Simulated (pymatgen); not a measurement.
# Co₂CuS₄: powder lines when the lattice is scaled

Carrollite (Co₂CuS₄), cubic, space group Fd3̄m (No. 227), with a = 9.464 Å. Kinematic patterns for Cu Kα radiation (1.5418 Å), computed for this cell and for copies with all axes scaled by −1.0 % and +2.0 %.

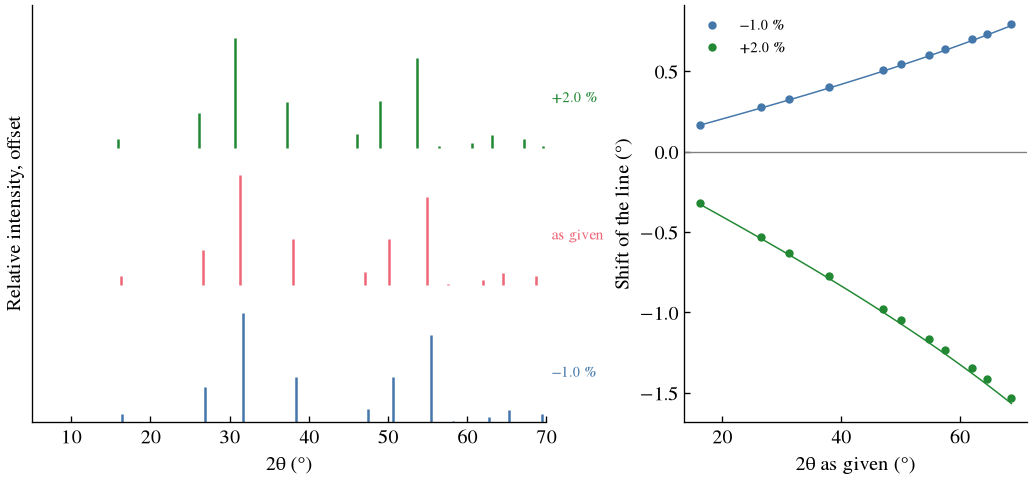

When every axis grows by 2.0 %, (111) at 16.22° moves by −0.32° and (444) at 68.72° by −1.53°. Differentiating Bragg's law gives Δ(2θ) = −2 tan θ · Δd/d (the curves on the right), so the same strain shifts lines at high angles most. That's why lattice constants are best taken from them.

Wall times of the underlying runs (pymatgen, X-ray powder pattern, Co2CuS4): 3 runs, 1.9 to 2 s each, on 1 thread of Arm Neoverse V1, shared host.
